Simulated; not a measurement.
# Structure of SrCrF₄

SrCrF₄, tetragonal, space group I4/mcm (No. 140), with a = 5.667 Å and c = 10.867 Å. This is the relaxed structure, by PBEsol+U.

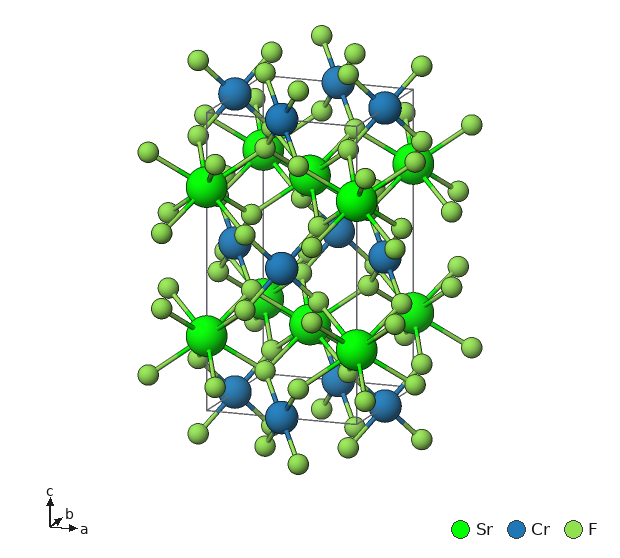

Thin lines mark the conventional cell. Atoms beyond the cell are drawn where they complete the neighbours of those inside.

Around each Sr lie eight F, 2.48 Å away. Each Cr has four F neighbours, 1.98 Å away, in a flat square. Each F is bound to one Cr and two Sr. The bonds link all atoms into one three-dimensional net.

With 4 formula units in a cell of 349.0 Å³ the density is 4.10 g/cm³. The relaxed cell's volume is 0.7 % smaller than the measured one.

Measured cost: 1.9 min on 4 threads of Arm Neoverse V2, shared host (cell relaxation, PBEsol+U, spin-polarised, SrCrF4, 12 atoms, k-mesh 7×7×7, cutoff 420 eV).
